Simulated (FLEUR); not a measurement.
# Energy of LuAs along an even scaling of the cell

System: LuAs (Fm-3m, 2 atoms in the cell).
Method: Kohn-Sham DFT of a periodic cell, PBE, all-electron, no spin polarisation (FLEUR MaX-R8.1 (later development tree)).

The 7 runs differ only in the geometry, by an even scaling of the cell at fixed fractional positions. The structure derives from a Materials Project entry.

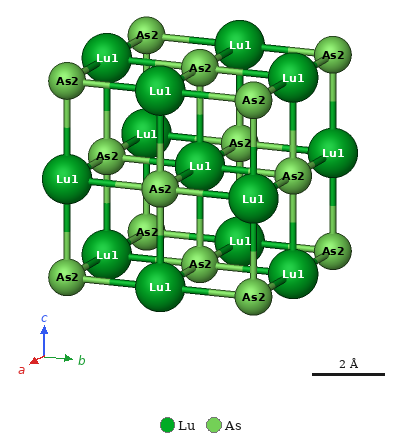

Figure 1. The structure of run 4 (ball-and-stick view of the cell 4 times as large as that of the calculation, set on its symmetry axes, seen slightly off an axis; atoms are numbered from 1 in the order of the input). An atom can appear more than once, as a periodic image.

### Input of run 4
```
<?xml version="1.0" encoding="UTF-8" standalone="no"?>
<fleurInput fleurInputVersion="0.39">
   <comment>
      LuAs                                                                                                
   </comment>
   <calculationSetup>
      <cutoffs Kmax="4.54" Gmax="14.1" GmaxXC="14.1" numbands="0"/>
      <scfLoop itmax="60" minDistance="0.00001" maxIterBroyd="15" imix="Anderson" alpha="0.05" precondParam="0.0" spinf="2.0" sdNocoIR="T"/>
      <coreElectrons ctail="T" frcor="F" kcrel="0" coretail_lmax="0"/>
      <xcFunctional name="pbe" relativisticCorrections="F"/>
      <magnetism jspins="1"/>
      <soc l_soc="F" theta="0.0" phi="0.0" spav="F"/>
      <expertModes spex="0" secvar="F"/>
      <geometryOptimization l_f="T" forcealpha="1.0" forcemix="BFGS" epsdisp="0.0005" epsforce="0.0002"/>
      <ldaU l_linMix="F" mixParam="0.05" spinf="1.0"/>
   </calculationSetup>
   <cell>
      <bzIntegration valenceElectrons="46.0" mode="hist" fermiSmearingEnergy="0.00183747">
         <kPointListSelection listName="default-1"/>
         <!-- k-points included here -->
         <xi:include xmlns:xi="http://www.w3.org/2001/XInclude" href="kpts.xml"> </xi:include>
      </bzIntegration>
      <!-- symmetry operations included here -->
      <xi:include xmlns:xi="http://www.w3.org/2001/XInclude" href="sym.xml"> </xi:include>
      <bulkLattice scale="1.0">
         <bravaisMatrix>
            <row-1>    0.0000000000000000     5.3634032012038890     5.3634032012038890</row-1>
            <row-2>    5.3634032012038890     0.0000000000000000     5.3634032012038890</row-2>
            <row-3>    5.3634032012038890     5.3634032012038890     0.0000000000000000</row-3>
         </bravaisMatrix>
      </bulkLattice>
   </cell>
   <atomSpecies>
      <species name="Lutetium (Lu)" element="Lu" atomicNumber="71">
         <mtSphere radius="2.66" gridPoints="879" logIncrement="0.015"/>
         <atomicCutoffs lmax="10" lnonsphr="10"/>
         <electronConfig flipSpins="F">
            <coreConfig>(1s1/2) (2s1/2) (2p1/2) (2p3/2) (3s1/2) (3p1/2) (3p3/2) (4s1/2) (3d3/2) (3d5/2) (4p1/2) (4p3/2) (4d3/2) (4d5/2)</coreConfig>
            <valenceConfig>(5s1/2) (5p1/2) (5p3/2) (6s1/2) (4f5/2) (4f7/2) (5d3/2) (5d5/2)</valenceConfig>
            <stateOccupation state="(5d3/2)" spinUp="0.200000" spinDown="0.200000"/>
            <stateOccupation state="(5d5/2)" spinUp="0.300000" spinDown="0.300000"/>
         </electronConfig>
         <energyParameters s="6" p="6" d="5" f="4"/>
         <lo type="SCLO" l="0" n="5" eDeriv="0"/>
         <lo type="SCLO" l="1" n="5" eDeriv="0"/>
         <lo type="SCLO" l="2" n="5" eDeriv="2"/>
         <lo type="SCLO" l="3" n="4" eDeriv="2"/>
      </species>
      <species name="Arsenic (As)" element="As" atomicNumber="33">
         <mtSphere radius="2.16" gridPoints="735" logIncrement="0.017"/>
         <atomicCutoffs lmax="9" lnonsphr="9"/>
         <electronConfig flipSpins="F">
            <coreConfig>(1s1/2) (2s1/2) (2p1/2) (2p3/2) (3s1/2)</coreConfig>
            <valenceConfig>(3p1/2) (3p3/2) (4s1/2) (3d3/2) (3d5/2) (4p1/2) (4p3/2)</valenceConfig>
            <stateOccupation state="(4p1/2)" spinUp="0.500000" spinDown="0.500000"/>
            <stateOccupation state="(4p3/2)" spinUp="1.000000" spinDown="1.000000"/>
         </electronConfig>
         <energyParameters s="4" p="4" d="3" f="4"/>
         <lo type="SCLO" l="1" n="3" eDeriv="0"/>
         <lo type="SCLO" l="1" n="3" eDeriv="1"/>
         <lo type="HELO" l="2" n="4" eDeriv="0"/>
         <lo type="HELO" l="2" n="4" eDeriv="1"/>
         <lo type="SCLO" l="0" n="4" eDeriv="2"/>
         <lo type="SCLO" l="3" n="4" eDeriv="2"/>
      </species>
   </atomSpecies>
   <atomGroups>
      <atomGroup species="Lutetium (Lu)">
         <relPos label="                   1">1.000/2.000 1.000/2.000 1.000/2.000</relPos>
         <force calculate="T" relaxXYZ="TTT"/>
      </atomGroup>
      <atomGroup species="Arsenic (As)">
         <relPos label="                   2">.0000000000 .0000000000 .0000000000</relPos>
         <force calculate="T" relaxXYZ="TTT"/>
      </atomGroup>
   </atomGroups>
   <output dos="F" band="F" slice="F">
      <checks vchk="F" cdinf="F"/>
      <bandDOS minEnergy="-.5*Htr" maxEnergy="0.5*Htr" sigma="0.015" storeEVData="T"/>
      <vacuumDOS vacdos="F" integ="F" star="F" nstars="0" locx1="0.0" locy1="0.0" locx2="0.0" locy2="0.0" nstm="0" tworkf="0.0"/>
      <unfoldingBand unfoldBand="F" supercellX="1" supercellY="1" supercellZ="1"/>
      <plotting iplot="0" polar="F">
         <plot TwoD="T" vec1="  1.0  0.0  0.0" vec2="  0.0  1.0  0.0" vec3="  0.0  0.0  1.0" zero="  0.0  0.0  0.0" file="plot"/>
      </plotting>
      <chargeDensitySlicing numkpt="0" minEigenval="0.0" maxEigenval="0.0" nnne="0" pallst="F"/>
      <specialOutput eonly="F"/>
      <moessbauerParams electricFieldGradient="T" isomerShift="T" coreHyperfine="T" valenceHyperfine="T"/>
      <magneticCircularDichroism mcd="F" energyLo="-10.0" energyUp="0.0"/>
   </output>
  <!-- We include the file relax.xml here to enable relaxations (see documentation) -->
  <xi:include xmlns:xi="http://www.w3.org/2001/XInclude" href="relax.xml"> <xi:fallback/> </xi:include>
</fleurInput>
```

Command:
```bash
inpgen -f crystal.txt -profile fastHighL; fleur_MPI
```

Run 3 has the same physical settings and fractional positions; its lattice vectors (Å) are:
```
   0.000000    2.819142    2.819142
   2.819142    0.000000    2.819142
   2.819142    2.819142    0.000000
```

### Results, with one run withheld

| run | volume per atom (Å³) | free energy per atom, from the lowest run given (meV) |
| --- | --- | --- |
| 1 | 21.491 | 31.31 |
| 2 | 21.948 | 15.36 |
| 3 | 22.405 | ? |
| 4 | 22.863 | 0.24 |
| 5 | 23.320 | 0.00 |
| 6 | 23.777 | 4.06 |
| 7 | 24.234 | 11.97 |

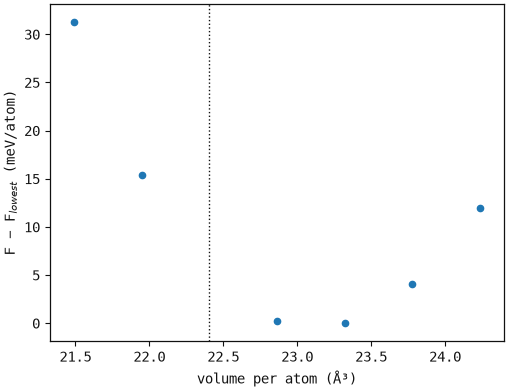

Figure 2. Free energy per atom of the runs given; the dotted line marks run 3.

What should run 3 give?

A cubic polynomial in V^(−2/3) (the Birch–Murnaghan form), fitted to the 6 runs given, misses them by at most 0.01 meV per atom. With x = V^(−2/3) − 0.12399 Å⁻², it reads F = 0.024347 + 1260.2 x + 8.462e+05 x² + 1.689e+05 x³ (meV per atom). At run 3 it gives 5.19 meV per atom, and the run itself gives 5.16. The fit has its minimum at 23.112 Å³ per atom, where V d²F/dV² gives 79.2 GPa: the bulk modulus at this level, since symmetry fixes the shape and the positions.

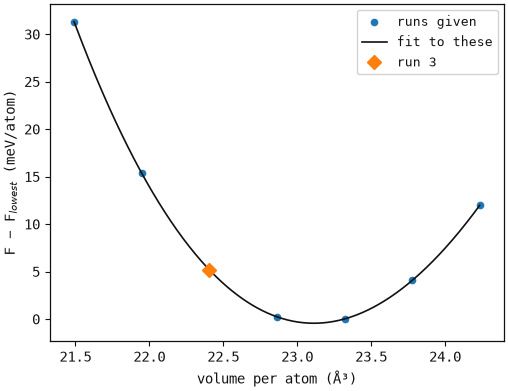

Figure 3. The fit and the withheld run.

### Output (run 3)
```
Welcome to FLEUR        (www.flapw.de)
      MaX-Release 8.1          (www.max-centre.eu)

 ========== k-point set info ==========
 Selected k-point list: default-1
 k-point list type: mesh
 8 x 8 x 8
 Number of k points: 29

 ------------Calculation Setup---------------------------
 Number of MPI-tasks      :            1
 Number of PE/node        :            1
 Number of OMP-threads    :            1
 Most efficient MPI parallelization for:
           1          29
 Additional eigenvalue parallelization possible
 Number of basis functions:          615
 Approximate size of matrices (H+S) per k-point:         0.006 GB
 --------------------------------------------------------

 Iteration:     1   Distance:       8.64222232 me/bohr^3

 Iteration:     2   Distance:       7.59480194 me/bohr^3

 Iteration:     3   Distance:       4.61965207 me/bohr^3

 Iteration:     4   Distance:       2.29993729 me/bohr^3

 Iteration:     5   Distance:       1.89273965 me/bohr^3

 Iteration:     6   Distance:       0.68684137 me/bohr^3

 Iteration:     7   Distance:       0.59248591 me/bohr^3

 Iteration:     8   Distance:       0.14034389 me/bohr^3

 Iteration:     9   Distance:       0.07772387 me/bohr^3

 Iteration:    10   Distance:       0.02928630 me/bohr^3

 Iteration:    11   Distance:       0.00330062 me/bohr^3

 Iteration:    12   Distance:       0.00323182 me/bohr^3

 Iteration:    13   Distance:       0.00071600 me/bohr^3

 Iteration:    14   Distance:       0.00019240 me/bohr^3

 Iteration:    15   Distance:       0.00006869 me/bohr^3

 Iteration:    16   Distance:       0.00005991 me/bohr^3

 Iteration:    17   Distance:       0.00002970 me/bohr^3

 Iteration:    18   Distance:       0.00000704 me/bohr^3

 ********************************************************************
 Run finished successfully
 Stop message:
   all done
 ********************************************************************
```

Wall times with 2 atoms in the input: PBE equation of state (6 runs), 39 to 44 s each; PBE single point, 65 s. They ran on one thread of Intel Xeon 6975P-C (Granite Rapids). Each time covers all that its run computed. The hosts were shared with other jobs, which can slow a run.
